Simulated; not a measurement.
## STM study: GeAs(101) (I4mm bulk, 8 atomic planes (those closer than 0.6 Å count as one), 11 Å, Ge-terminated)

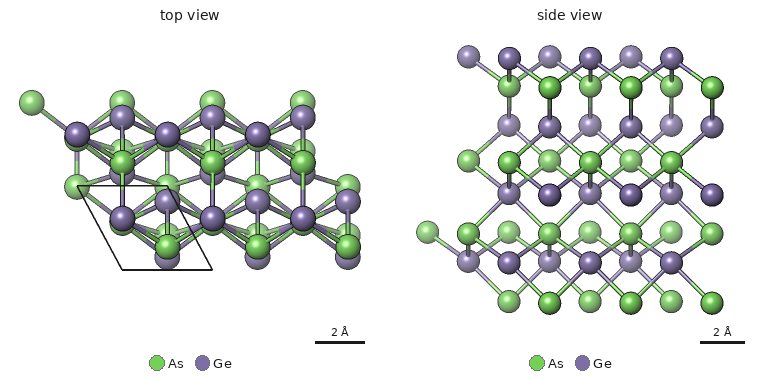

The relaxed structure from above and from the side.

Computed with an electronic-structure code, DFT PBE, scalar-relativistic, plane waves, PAW. Cutoff 420 eV, 15 × 14 k-points, Gaussian smearing 0.05 eV, dipole correction. The slab is a cut without reconstruction beyond its cell, at the source's lattice constants, with its lower half held fixed and the rest relaxed. No spin polarisation. The run couldn't confirm all of its levels under its output density. The run warns that the functional's potential is rough in the thin density of the vacuum, where the tip is; weak contrasts and barriers may feel it.

Images follow the Tersoff–Hamann model: the current is the local density of the sample's states between the Fermi level and the bias, at the tip's centre. Bias windows are sharp sums over the levels of the k mesh.

```yaml
crystal:
  lattice:
    - [3.71500, 0.00000, 0.00000]
    - [-1.85750, 3.45736, 0.00000]
    - [0.00000, 0.00000, 28.23600]
  atoms:
    - { symbol: As, position: [0.70550, 0.41100, 0.30103] }
    - { symbol: Ge, position: [0.28865, 0.57729, 0.36606] }
    - { symbol: As, position: [0.99415, 0.98829, 0.41200] }
    - { symbol: Ge, position: [0.57729, 0.15459, 0.47703] }
    - { symbol: As, position: [0.28176, 0.55859, 0.52863] }
    - { symbol: Ge, position: [0.90793, 0.81352, 0.58599] }
    - { symbol: As, position: [0.64064, 0.27466, 0.65080] }
    - { symbol: Ge, position: [0.30944, 0.61083, 0.69743] }
```

Part 1: One image

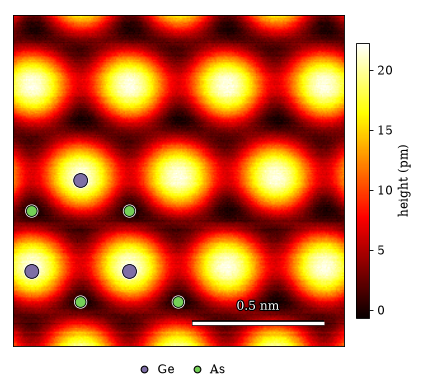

Constant-current image at a set point of 1.1 × 10⁻⁶ e/Å³ of this surface, sample bias −0.25 V. The atoms seen from above are drawn over one corner (deeper ones smaller). Noise was added to mimic a scan.

**Assign the bright and dark features to the surface structure.**

The brightest spots lie over the top Ge atoms; the darkest points are over the As atoms 1.3 Å below the top plane. The corrugation is 22 pm at a mean tip height of 4.5 Å.

Part 2: Approach curves

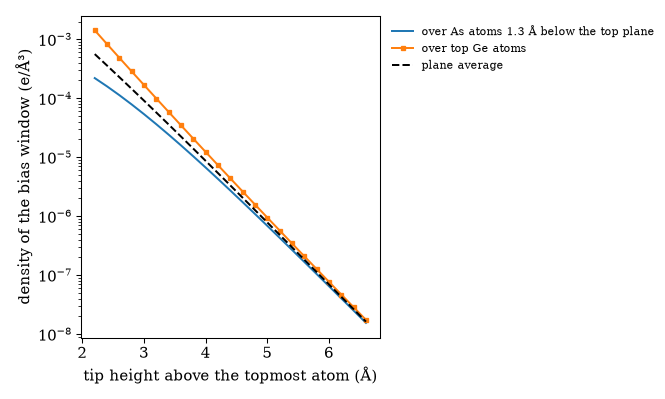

Approach curves over this surface at a sample bias of −0.50 V.

**How fast does the current decay, and what apparent barrier height does that imply?**

Near 4 Å the plane average falls as exp(−2.38 z/Å), a factor of 11 per ångström, which gives an apparent barrier of 5.4 eV (0.952 eV Å² times the slope squared). The vacuum level lies 4.53 eV above zero bias. The apparent barrier is above 4.53 eV. At 4 Å the 0.25 eV of states nearest the highest filled state carry 40 % of the density. The value exceeds even the 5.03 eV between the vacuum level and the deepest states of the window, so their depth alone doesn't explain it. States away from the zone centre decay faster, since their momentum along the surface adds to the barrier, and that may account for the rest.

Part 3: States by depth

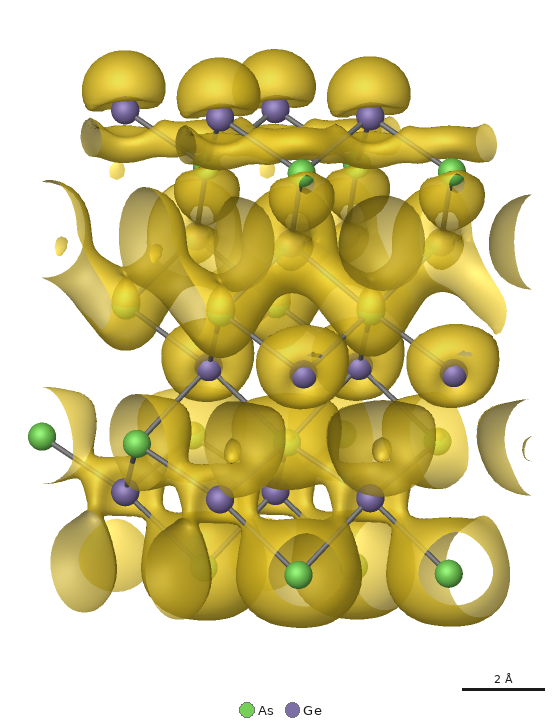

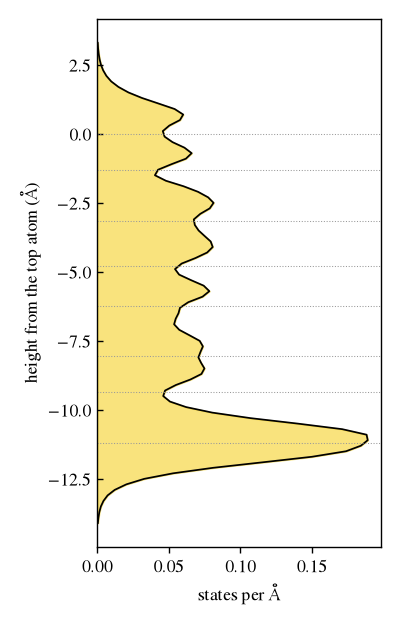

Density of all states between 0.00 and +0.25 eV (zero: the Fermi level) of this surface: yellow isosurface at 6.6 × 10⁻³ e/Å³, seen from the side, and the full density summed over planes, the part near the nuclei included (dotted lines mark the atomic planes).

The first picture shows the smooth PAW orbitals' density alone; the shares below count all of it.

**How is this energy window spread over the atomic planes?**

The window holds 1.1 states per cell. Shares by plane (space cut midway between planes), top to bottom: Ge 11 %, As 8 %, Ge 11 %, As 10 %, Ge 10 %, As 11 %, Ge 8 %, As 31 %; the outer planes' shares include the vacuum, and density in a gap between layers is shared out between the planes on either side.

Part 4: Bias series

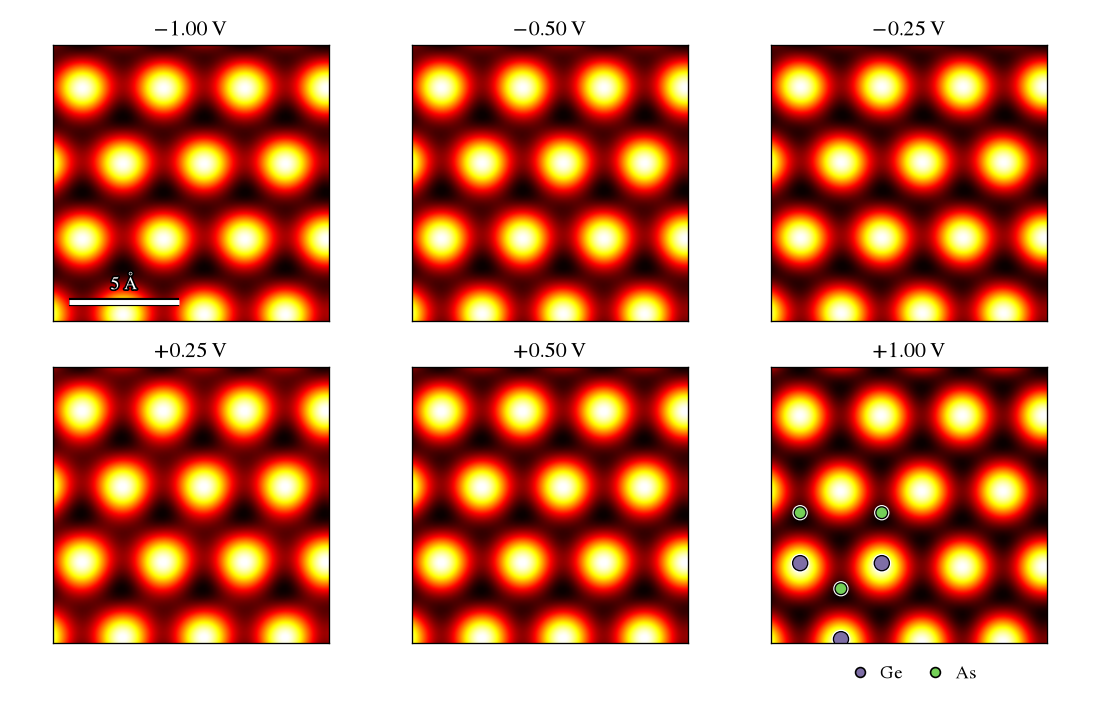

Constant-height images of this surface at 6 sample biases, each on its own colour scale; the last has the atoms seen from above drawn over one corner (deeper ones smaller).

**How do the images change with bias?**

| bias | height (Å) | bright/dark | brightest over |
| --- | --- | --- | --- |
| −1.00 V | 4.0 | 1.7 | top Ge atoms |
| −0.50 V | 4.0 | 1.8 | top Ge atoms |
| −0.25 V | 4.0 | 2 | top Ge atoms |
| +0.25 V | 4.0 | 1.8 | top Ge atoms |
| +0.50 V | 4.0 | 1.6 | top Ge atoms |
| +1.00 V | 4.0 | 1.4 | top Ge atoms |

The slab has states at the Fermi level, so this model gives a current down to small biases. Its work function (top face) is 4.53 eV.

Of two timed runs behind this (inputs of 8 atoms), the shorter took 8.7 min of wall time and the longer 14 min, on one thread of Arm Neoverse V1. Of these: PBE relaxation, 14 min. Launch command: `dft run input.yaml --threads 1 --pin off --max-ram 2211MiB --backend cpu --events-out ev --progress --plain --runs-dir out`. The hosts were shared with other jobs. The program was a development build.
